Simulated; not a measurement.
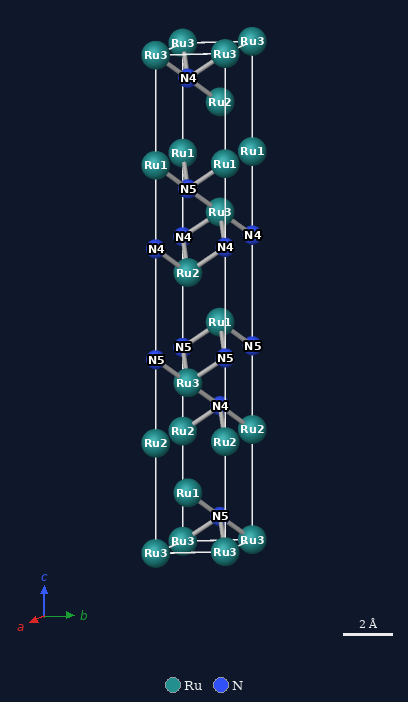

*The starting structure (ball-and-stick view of the cell 3 times as large as that of the calculation, set on its symmetry axes, seen slightly off an axis; atoms are numbered from 1 in the order of the input). An atom can appear more than once, as a periodic image.*

Near neighbours in the periodic cell (some may lie outside the picture): Ru has 3 N at 2.06 Å; Ru has 6 N at 2.05 Å; N has 6 Ru at 2.05 to 2.06 Å.

Geometry relaxation of Ru3N2 (part 1 of 2)

The run: geometry relaxation of Ru3N2 (5 atoms in the cell). Method and program: DFT PBEsol, scalar-relativistic, plane waves, PAW, no spin polarisation.

The structure was made by swapping elements on the sites of another compound; it need not be a known phase. It belongs to a series of runs on one base structure; here: Hf -> Ru on all its sites, cell and atoms relaxed. Figures and captions count atoms from 1; the log counts them from 0 in places.

Input file
```yaml
crystal:
  lattice:
    - [1.4547473604, 0.8398987801, 7.023013061]
    - [-1.4547473604, 0.8398987801, 7.023013061]
    - [0.0, -1.6797975602, 7.0230130611]
  atoms:
    - { symbol: Ru, position: [0.778975136, 0.778975136, 0.778975136] }
    - { symbol: Ru, position: [0.221024864, 0.221024864, 0.221024864] }
    - { symbol: Ru, position: [0.0, 0.0, 0.0] }
    - { symbol: "N", position: [0.6111305274, 0.6111305274, 0.6111305274] }
    - { symbol: "N", position: [0.3888694726, 0.3888694726, 0.3888694726] }
basis:
  ecutwfc: 420
kpoints:
  mp_grid: { grid: [6, 6, 6] }
hamiltonian:
  xc: pbesol
scf:
  occupations: { method: gaussian, width: 0.1 }
output:
  forces: true
  stress: true
  eigenvalues: true
relax:
  adjacent_minimum: "off"
  f_tol: 0.05
  max_steps: 60
  cell: { stress_tol: 0.5 }
```

Run as:
```bash
dft run input.yaml --threads 1 --pin off --max-ram 2560MiB --backend cpu --events-out ev --progress --plain --runs-dir out
```

What the program printed
```
basis.fft_grid_basis auto: the FFT boxes are laid along the combinations [[1, 0, -1], [0, 1, -1], [0, 0, 1]] of the cell's own vectors, 2.909, 2.909 and 7.221 Å long. The dense box has 20×20×50 points. Along the cell's own vectors, as sized, it would have 50×50×50, 6.25 times as many. Of the 12 symmetry operations that the crystal satisfies within crystal.symmetry.tolerance (time reversal apart; of a slab, those that keep its plane) the dense box along the cell's own vectors carries 12, and the one as laid loses 8 of those. basis.fft_grid_basis: typed keeps the cell's own vectors: state it where this run's energies or levels are differenced outside the engine with another run's, or held beside a run that keeps those vectors.
Engine: dft, aarch64-unknown-linux-gnu
Pseudopotentials: kind: paw
Pseudopotential: Ru, paw, valence charge 16, recommended cutoff 420 eV (normal), Ru.paw
Pseudopotential: N, paw, valence charge 5, recommended cutoff 420 eV (normal), N.paw
Functional definition: PBEsol
  exchange = pbesol_x
  correlation = pbesol_c
Crystal: 5 atoms, lattice volume = 51.486 Å³
Basis set: ecut = 420 eV, 989 PW (Γ), FFT grids on a1−a3, a2−a3, a3, exchange–correlation on 40×40×100 points (8 copies of the dense FFT grid, shifted against one another)
Bands: 35, of which v1, the nominal top of the filled ones, is band 29 counted from 1 (28 counted from 0)
Symmetry: 12 space group operations
Space group: R-3m (ITA 166), of the structure as read, at distance tolerance 3.7e-5 Å
k-points: 32 of 216
Non-local potential: Ru, projectors of the file, l = 0: 3, l = 1: 2, l = 2: 2, l = 3: 1
Non-local potential: N, projectors of the file, l = 0: 2, l = 1: 2, l = 2: 1
PAW form: soft (Blöchl's): semilocal exchange-correlation on the pseudo side does not see the compensation charge
PAW frozen core: Ru, regenerated for the run's functional, and the local potential with it (the file was generated under x = pbe(κ = 0.804, μ = 0.2195149727645171), c = pbe(β = 0.06672455060314922))
PAW frozen core: N, regenerated for the run's functional, and the local potential with it (the file was generated under x = pbe(κ = 0.804, μ = 0.2195149727645171), c = pbe(β = 0.06672455060314922))
PAW one-centre angular grid: Ru, 590 points (default); XC on 64 Gauss nodes
PAW one-centre angular grid: N, 110 points (default); XC on 64 Gauss nodes
Initial density: superposition of atomic densities (neutral atoms: chi_scale 0, normalization atom), corrected by the library's trained network
Initial wavefunctions: pseudopotential atomic-orbital guess
Functional: x = pbesol(κ = 0.804, μ = 0.12345679012345678), c = pbesol(β = 0.046)
SCF iter   1: F=—  HF=-18202.828579 eV  |F-HF|=—  |Δ(HF+E_count)|=         —  Δρ=1.82e-2  dr2=1.96e-1  ethr=1.77e-3  ⟨swp⟩=5.2  Hψ=4221  notcnv=0
preconditioner: auto → Kerker (q_TF=auto, 2.783 Å⁻¹)  [metal: Δε(μ)=0.031 eV  Ē_g=7.460 eV  σ=0.100 eV  W_gap=0.17  n_scr=24 (ndim 8)  ℏωp=30.2 eV  f_vac=0.000  D(μ)=5.07/eV (n_scr^D=56)]
SCF iter   2: F=—  HF=-18202.799806 eV  |F-HF|=—  |Δ(HF+E_count)|=   2.88e-2  Δρ=8.73e-3  dr2=6.18e-2  ethr=3.39e-4  ⟨swp⟩=1.2  Hψ=1385  notcnv=0
SCF iter   3: F=—  HF=-18202.789487 eV  |F-HF|=—  |Δ(HF+E_count)|=   1.03e-2  Δρ=1.48e-3  dr2=4.61e-3  ethr=1.07e-4  ⟨swp⟩=2.2  Hψ=1512  notcnv=0
SCF iter   4: F=—  HF=-18202.788873 eV  |F-HF|=—  |Δ(HF+E_count)|=   6.13e-4  Δρ=3.48e-4  dr2=6.27e-5  ethr=7.95e-6  ⟨swp⟩=2.1  Hψ=1390  notcnv=0
SCF iter   5: F=—  HF=-18202.788877 eV  |F-HF|=—  |Δ(HF+E_count)|=   3.54e-6  Δρ=9.72e-5  dr2=7.50e-6  ethr=1.08e-7  ⟨swp⟩=2.1  Hψ=1994  notcnv=0
SCF iter   6: F=—  HF=-18202.788875 eV  |F-HF|=—  |Δ(HF+E_count)|=   1.29e-6  Δρ=2.65e-5  dr2=6.19e-7  ethr=1.29e-8  ⟨swp⟩=2.0  Hψ=1466  notcnv=0
SCF iter   7: F=-18202.788875 eV  HF=-18202.788875 eV  |F-HF|=5.26e-9  |Δ(HF+E_count)|=   4.48e-8  Δρ=6.74e-6  dr2=2.00e-8  ethr=1.72e-10  ⟨swp⟩=7.0  Hψ=4550  notcnv=0
SCF 1 converged in 7 iterations: F = -18202.788875 eV  dr2 = 2.00e-8
  greatest PAW one-centre occupation: 0.999 electrons in one spin orbital (limit 2), on the Ru atom at site 2 (counted from 0), in its partial waves of l = 0
relax step   1: F+E_penalty+E_count = -18202.78887528 eV  Δ(F+E_penalty+E_count) = +0.000e0 eV  max|allowed force component| = 1.624e0 eV/Å  Δτ_max = 0.0000 Å  P = +13.558 GPa  Ω = 51.486 Å³  (7 SCF iters, dr2 threshold 1.00e-7 eV, accepted)
Crystal: 5 atoms, lattice volume = 51.493 Å³
Basis set: ecut = 420 eV, 995 PW (Γ), FFT grids on a1−a3, a2−a3, a3, exchange–correlation on 40×40×100 points (8 copies of the dense FFT grid, shifted against one another)
Initial density: handed on by an earlier stage of this run
Initial wavefunctions: those handed on with the density
iter 1 solved again at ethr=3.45e-4 eV; its pass at ethr=3.10e-3 eV (dr2=2.00e-1 eV) is discarded
SCF iter   1: F=—  HF=-18203.104192 eV  |F-HF|=—  |Δ(HF+E_count)|=         —  Δρ=2.59e-2  dr2=2.02e-1  ethr=3.45e-4  ⟨swp⟩=1.1  Hψ=4895  notcnv=0
preconditioner: auto → Kerker (q_TF=auto, 2.783 Å⁻¹)  [metal: Δε(μ)=0.053 eV  Ē_g=7.220 eV  σ=0.100 eV  W_gap=0.29  n_scr=24 (ndim 8)  ℏωp=30.2 eV  f_vac=0.000  D(μ)=5.37/eV (n_scr^D=62)]
SCF iter   2: F=—  HF=-18203.093519 eV  |F-HF|=—  |Δ(HF+E_count)|=   1.07e-2  Δρ=1.28e-2  dr2=4.89e-2  ethr=3.45e-4  ⟨swp⟩=1.0  Hψ=1120  notcnv=0
SCF iter   3: F=—  HF=-18203.091284 eV  |F-HF|=—  |Δ(HF+E_count)|=   2.24e-3  Δρ=1.71e-3  dr2=2.48e-3  ethr=8.42e-5  ⟨swp⟩=1.0  Hψ=1120  notcnv=0
SCF iter   4: F=—  HF=-18203.091007 eV  |F-HF|=—  |Δ(HF+E_count)|=   2.77e-4  Δρ=4.24e-4  dr2=2.51e-4  ethr=4.27e-6  ⟨swp⟩=1.1  Hψ=1124  notcnv=0
SCF iter   5: F=—  HF=-18203.090998 eV  |F-HF|=—  |Δ(HF+E_count)|=   8.84e-6  Δρ=1.09e-4  dr2=1.67e-5  ethr=4.33e-7  ⟨swp⟩=1.8  Hψ=1187  notcnv=0
SCF iter   6: F=-18203.090996 eV  HF=-18203.090997 eV  |F-HF|=1.88e-7  |Δ(HF+E_count)|=   1.84e-6  Δρ=3.03e-5  dr2=3.87e-7  ethr=8.62e-10  ⟨swp⟩=3.2  Hψ=4985  notcnv=0
SCF 2 converged in 6 iterations: F = -18203.090996 eV  dr2 = 3.87e-7
  greatest PAW one-centre occupation: 0.998 electrons in one spin orbital (limit 2), on the Ru atom at site 2 (counted from 0), in its partial waves of l = 0
relax step   2: F+E_penalty+E_count = -18203.09099641 eV  Δ(F+E_penalty+E_count) = -3.021e-1 eV  max|allowed force component| = 1.124e0 eV/Å  Δτ_max = 0.1133 Å  P = +6.395 GPa  Ω = 51.493 Å³  energy of the carried Pulay correction = -1.901e-5 eV  (6 SCF iters, dr2 threshold 5.00e-7 eV, accepted)
Crystal: 5 atoms, lattice volume = 51.848 Å³
Basis set: ecut = 420 eV, 1027 PW (Γ), FFT grids on a1−a3, a2−a3, a3, exchange–correlation on 40×40×100 points (8 copies of the dense FFT grid, shifted against one another)
iter 1 solved again at ethr=2.58e-4 eV; its pass at ethr=3.10e-3 eV (dr2=1.50e-1 eV) is discarded
SCF iter   1: F=—  HF=-18203.539204 eV  |F-HF|=—  |Δ(HF+E_count)|=         —  Δρ=1.33e-2  dr2=1.50e-1  ethr=2.58e-4  ⟨swp⟩=1.0  Hψ=5909  notcnv=0
preconditioner: auto → Kerker (q_TF=auto, 2.780 Å⁻¹)  [metal: Δε(μ)=0.028 eV  Ē_g=7.102 eV  σ=0.100 eV  W_gap=0.15  n_scr=18 (ndim 8)  ℏωp=30.1 eV  f_vac=0.000  D(μ)=4.06/eV (n_scr^D=44)]
SCF iter   2: F=—  HF=-18203.533136 eV  |F-HF|=—  |Δ(HF+E_count)|=   6.07e-3  Δρ=7.15e-3  dr2=4.89e-2  ethr=2.58e-4  ⟨swp⟩=1.0  Hψ=1120  notcnv=0
SCF iter   3: F=—  HF=-18203.529701 eV  |F-HF|=—  |Δ(HF+E_count)|=   3.44e-3  Δρ=9.52e-4  dr2=1.97e-3  ethr=8.43e-5  ⟨swp⟩=1.0  Hψ=1120  notcnv=0
SCF iter   4: F=—  HF=-18203.529477 eV  |F-HF|=—  |Δ(HF+E_count)|=   2.23e-4  Δρ=3.07e-4  dr2=5.86e-5  ethr=3.39e-6  ⟨swp⟩=1.2  Hψ=1135  notcnv=0
SCF iter   5: F=—  HF=-18203.529493 eV  |F-HF|=—  |Δ(HF+E_count)|=   1.56e-5  Δρ=7.85e-5  dr2=6.53e-6  ethr=1.01e-7  ⟨swp⟩=2.0  Hψ=1992  notcnv=0
SCF iter   6: F=-18203.529492 eV  HF=-18203.529492 eV  |F-HF|=2.12e-7  |Δ(HF+E_count)|=   6.82e-7  Δρ=2.37e-5  dr2=3.41e-7  ethr=8.62e-10  ⟨swp⟩=3.1  Hψ=4232  notcnv=0
SCF 3 converged in 6 iterations: F = -18203.529492 eV  dr2 = 3.41e-7
relax step   3: F+E_penalty+E_count = -18203.52949200 eV  Δ(F+E_penalty+E_count) = -4.385e-1 eV  max|allowed force component| = 1.297e0 eV/Å  Δτ_max = 0.0390 Å  P = -0.693 GPa  Ω = 51.848 Å³  energy of the carried Pulay correction = -9.257e-4 eV  (6 SCF iters, dr2 threshold 5.00e-7 eV, accepted)
Crystal: 5 atoms, lattice volume = 51.629 Å³
Basis set: ecut = 420 eV, 1021 PW (Γ), FFT grids on a1−a3, a2−a3, a3, exchange–correlation on 40×40×100 points (8 copies of the dense FFT grid, shifted against one another)
iter 1 solved again at ethr=5.88e-4 eV; its pass at ethr=3.10e-3 eV (dr2=3.41e-1 eV) is discarded
SCF iter   1: F=—  HF=-18203.882513 eV  |F-HF|=—  |Δ(HF+E_count)|=         —  Δρ=1.49e-2  dr2=3.41e-1  ethr=5.88e-4  ⟨swp⟩=1.0  Hψ=5939  notcnv=0
preconditioner: auto → Kerker (q_TF=auto, 2.782 Å⁻¹)  [metal: Δε(μ)=0.090 eV  Ē_g=7.141 eV  σ=0.100 eV  W_gap=0.41  n_scr=18 (ndim 8)  ℏωp=30.1 eV  f_vac=0.000  D(μ)=3.15/eV (n_scr^D=38)]
SCF iter   2: F=—  HF=-18203.869430 eV  |F-HF|=—  |Δ(HF+E_count)|=   1.31e-2  Δρ=7.43e-3  dr2=1.03e-1  ethr=5.88e-4  ⟨swp⟩=1.0  Hψ=1120  notcnv=0
SCF iter   3: F=—  HF=-18203.862932 eV  |F-HF|=—  |Δ(HF+E_count)|=   6.50e-3  Δρ=1.25e-3  dr2=3.18e-3  ethr=1.77e-4  ⟨swp⟩=1.1  Hψ=1122  notcnv=0
SCF iter   4: F=—  HF=-18203.862496 eV  |F-HF|=—  |Δ(HF+E_count)|=   4.36e-4  Δρ=3.21e-4  dr2=2.01e-4  ethr=5.47e-6  ⟨swp⟩=2.1  Hψ=1518  notcnv=0
SCF iter   5: F=—  HF=-18203.862476 eV  |F-HF|=—  |Δ(HF+E_count)|=   1.94e-5  Δρ=8.27e-5  dr2=2.73e-6  ethr=3.47e-7  ⟨swp⟩=1.1  Hψ=1122  notcnv=0
SCF iter   6: F=-18203.862475 eV  HF=-18203.862476 eV  |F-HF|=3.36e-7  |Δ(HF+E_count)|=   5.34e-7  Δρ=2.17e-5  dr2=4.69e-7  ethr=8.62e-10  ⟨swp⟩=5.2  Hψ=4729  notcnv=0
SCF 4 converged in 6 iterations: F = -18203.862475 eV  dr2 = 4.69e-7
relax step   4: F+E_penalty+E_count = -18203.86247541 eV  Δ(F+E_penalty+E_count) = -3.330e-1 eV  max|allowed force component| = 3.232e-1 eV/Å  Δτ_max = 0.0162 Å  P = -2.071 GPa  Ω = 51.629 Å³  energy of the carried Pulay correction = -3.664e-4 eV  (6 SCF iters, dr2 threshold 5.00e-7 eV, accepted)
Crystal: 5 atoms, lattice volume = 51.327 Å³
Basis set: ecut = 420 eV, 1011 PW (Γ), FFT grids on a1−a3, a2−a3, a3, exchange–correlation on 40×40×100 points (8 copies of the dense FFT grid, shifted against one another)
iter 1 solved again at ethr=3.01e-5 eV; its pass at ethr=3.10e-3 eV (dr2=1.74e-2 eV) is discarded
SCF iter   1: F=—  HF=-18203.886647 eV  |F-HF|=—  |Δ(HF+E_count)|=         —  Δρ=4.49e-3  dr2=1.70e-2  ethr=3.01e-5  ⟨swp⟩=2.0  Hψ=5247  notcnv=0
preconditioner: auto → Kerker (q_TF=auto, 2.784 Å⁻¹)  [metal: Δε(μ)=0.031 eV  Ē_g=7.197 eV  σ=0.100 eV  W_gap=0.17  n_scr=18 (ndim 8)  ℏωp=30.2 eV  f_vac=0.000  D(μ)=3.52/eV (n_scr^D=44)]
SCF iter   2: F=—  HF=-18203.885909 eV  |F-HF|=—  |Δ(HF+E_count)|=   7.38e-4  Δρ=2.32e-3  dr2=5.00e-3  ethr=2.93e-5  ⟨swp⟩=1.0  Hψ=1120  notcnv=0
SCF iter   3: F=—  HF=-18203.885567 eV  |F-HF|=—  |Δ(HF+E_count)|=   3.42e-4  Δρ=3.42e-4  dr2=2.21e-4  ethr=8.62e-6  ⟨swp⟩=1.0  Hψ=1121  notcnv=0
SCF iter   4: F=—  HF=-18203.885564 eV  |F-HF|=—  |Δ(HF+E_count)|=   3.26e-6  Δρ=9.27e-5  dr2=9.71e-6  ethr=3.81e-7  ⟨swp⟩=1.7  Hψ=1211  notcnv=0
SCF iter   5: F=—  HF=-18203.885563 eV  |F-HF|=—  |Δ(HF+E_count)|=   8.36e-7  Δρ=2.50e-5  dr2=1.24e-6  ethr=1.67e-8  ⟨swp⟩=2.3  Hψ=1590  notcnv=0
SCF iter   6: F=-18203.885563 eV  HF=-18203.885563 eV  |F-HF|=5.38e-8  |Δ(HF+E_count)|=   1.14e-7  Δρ=7.40e-6  dr2=6.92e-8  ethr=8.62e-10  ⟨swp⟩=4.2  Hψ=3667  notcnv=0
SCF 5 converged in 6 iterations: F = -18203.885563 eV  dr2 = 6.92e-8
relax step   5: F+E_penalty+E_count = -18203.88556283 eV  Δ(F+E_penalty+E_count) = -2.309e-2 eV  max|allowed force component| = 1.111e-1 eV/Å  Δτ_max = 0.0115 Å  P = -0.232 GPa  Ω = 51.327 Å³  energy of the carried Pulay correction = +4.071e-4 eV  (6 SCF iters, dr2 threshold 5.00e-7 eV, accepted)
Crystal: 5 atoms, lattice volume = 51.276 Å³
iter 1 solved again at ethr=2.15e-5 eV; its pass at ethr=3.10e-3 eV (dr2=1.25e-2 eV) is discarded
SCF iter   1: F=—  HF=-18203.887263 eV  |F-HF|=—  |Δ(HF+E_count)|=         —  Δρ=2.30e-3  dr2=1.25e-2  ethr=2.15e-5  ⟨swp⟩=1.0  Hψ=3705  notcnv=0
preconditioner: auto → Kerker (q_TF=auto, 2.785 Å⁻¹)  [metal: Δε(μ)=0.016 eV  Ē_g=7.193 eV  σ=0.100 eV  W_gap=0.09  n_scr=18 (ndim 8)  ℏωp=30.2 eV  f_vac=0.000  D(μ)=3.88/eV (n_scr^D=44)]
SCF iter   2: F=—  HF=-18203.886918 eV  |F-HF|=—  |Δ(HF+E_count)|=   3.44e-4  Δρ=1.01e-3  dr2=3.40e-3  ethr=2.15e-5  ⟨swp⟩=1.0  Hψ=1120  notcnv=0
SCF iter   3: F=—  HF=-18203.886783 eV  |F-HF|=—  |Δ(HF+E_count)|=   1.35e-4  Δρ=1.97e-4  dr2=1.97e-4  ethr=5.86e-6  ⟨swp⟩=1.0  Hψ=1120  notcnv=0
SCF iter   4: F=—  HF=-18203.886749 eV  |F-HF|=—  |Δ(HF+E_count)|=   3.44e-5  Δρ=5.16e-5  dr2=5.03e-6  ethr=3.39e-7  ⟨swp⟩=1.1  Hψ=1124  notcnv=0
iter 5 did not close the SCF: its close was put off for the readings that it lacked (scf_convergence_deferred on its scf_iter line)
SCF iter   5: F=-18203.886748 eV  HF=-18203.886748 eV  |F-HF|=9.35e-8  |Δ(HF+E_count)|=   4.71e-7  Δρ=1.45e-5  dr2=1.35e-7  ethr=8.67e-9  ⟨swp⟩=2.3  Hψ=1662  notcnv=0
SCF iter   6: F=-18203.886748 eV  HF=-18203.886748 eV  |F-HF|=4.50e-9  |Δ(HF+E_count)|=   1.82e-8  Δρ=3.83e-6  dr2=8.06e-9  ethr=2.32e-10  ⟨swp⟩=2.1  Hψ=3457  notcnv=0
SCF 6 converged in 6 iterations: F = -18203.886748 eV  dr2 = 8.06e-9
relax step   6: F+E_penalty+E_count = -18203.88674846 eV  Δ(F+E_penalty+E_count) = -1.186e-3 eV  max|allowed force component| = 4.296e-2 eV/Å  Δτ_max = 0.0030 Å  P = -0.056 GPa  Ω = 51.276 Å³  energy of the carried Pulay correction = +5.400e-4 eV  (6 SCF iters, dr2 threshold 5.00e-7 eV, accepted)
Basis set: ecut = 420 eV, 1011 PW (Γ), FFT grids on a1−a3, a2−a3, a3, exchange–correlation on 40×40×108 points (8 copies of the dense FFT grid, shifted against one another)
Initial wavefunctions: pseudopotential atomic-orbital guess (no wavefunctions were taken with the density)
iter 1 solved again at ethr=1.70e-7 eV; its pass at ethr=3.10e-3 eV (dr2=9.88e-5 eV) is discarded
SCF iter   1: F=—  HF=-18203.912439 eV  |F-HF|=—  |Δ(HF+E_count)|=         —  Δρ=1.34e-3  dr2=9.20e-5  ethr=1.70e-7  ⟨swp⟩=3.0  Hψ=6918  notcnv=0
preconditioner: auto → Kerker (q_TF=auto, 2.785 Å⁻¹)  [metal: Δε(μ)=0.015 eV  Ē_g=7.190 eV  σ=0.100 eV  W_gap=0.08  n_scr=18 (ndim 8)  ℏωp=30.2 eV  f_vac=0.000  D(μ)=3.71/eV (n_scr^D=44)]
SCF iter   2: F=—  HF=-18203.912687 eV  |F-HF|=—  |Δ(HF+E_count)|=   2.48e-4  Δρ=6.97e-4  dr2=2.23e-5  ethr=1.59e-7  ⟨swp⟩=1.2  Hψ=1126  notcnv=0
SCF iter   3: F=—  HF=-18203.912777 eV  |F-HF|=—  |Δ(HF+E_count)|=   8.98e-5  Δρ=4.80e-5  dr2=2.43e-7  ethr=3.84e-8  ⟨swp⟩=2.0  Hψ=1528  notcnv=0
SCF iter   4: F=—  HF=-18203.912778 eV  |F-HF|=—  |Δ(HF+E_count)|=   4.90e-7  Δρ=5.05e-6  dr2=8.11e-9  ethr=4.19e-10  ⟨swp⟩=2.0  Hψ=1612  notcnv=0
iter 5 did not close the SCF: its close was put off for the readings that it lacked (scf_convergence_deferred on its scf_iter line)
SCF iter   5: F=-18203.912778 eV  HF=-18203.912778 eV  |F-HF|=3.27e-10  |Δ(HF+E_count)|=  2.18e-11  Δρ=1.09e-6  dr2=6.80e-10  ethr=1.40e-11  ⟨swp⟩=2.2  Hψ=1931  notcnv=0
SCF iter   6: F=-18203.912778 eV  HF=-18203.912778 eV  |F-HF|=5.46e-11  |Δ(HF+E_count)|=  1.16e-10  Δρ=2.59e-7  dr2=7.77e-11  ethr=1.17e-12  ⟨swp⟩=1.9  Hψ=3374  notcnv=0
SCF 7 converged in 6 iterations: F = -18203.912778 eV  dr2 = 7.77e-11
relax step   7: F+E_penalty+E_count = -18203.91277756 eV  Δ(F+E_penalty+E_count) = -2.603e-2 eV  max|allowed force component| = 3.967e-2 eV/Å  Δτ_max = 0.0000 Å  P = +0.637 GPa  Ω = 51.276 Å³  stress off target by 2.00e0 GPa  SCF on the basis re-selected at this cell (its energy is not comparable with the rows above)  (6 SCF iters)
basis re-selected at this cell: Δ(F+E_penalty+E_count) = -2.603e-2 eV, ΔP = +0.693 GPa vs the last step (what re-selecting the basis moved, of the pressure what is left beyond the Pulay correction that the steps carried, after the strain that the cell walked since its last selection, with what the two solves' SCF thresholds leave and, on support functions, any second-order correction that the steps lacked; it is no measure of the basis error at this ecutwfc). The dense FFT grid was sized anew with the basis: this SCF ran on 20×20×54 points, the steps before it on 20×20×50, so part of this shift can come from that change (see relax.cell in the input reference). This SCF's stress stands 2.00e0 GPa from its target on what of the cell is left free (relax.cell.stress_tol is 5.00e-1 GPa) and its largest allowed force component is 3.97e-2 eV/Å (relax.f_tol is 5.00e-2 eV/Å): not within both, so this SCF does not close the relaxation
Crystal: 5 atoms, lattice volume = 51.342 Å³
iter 1 solved again at ethr=3.51e-6 eV; its pass at ethr=3.10e-3 eV (dr2=2.04e-3 eV) is discarded
```

The PBEsol cell relaxation behind this (5 atoms in its input) took 28 s on one thread of Arm Neoverse V1, with a peak memory of 0.35 GiB. The host was shared with other jobs. The program was a development build.
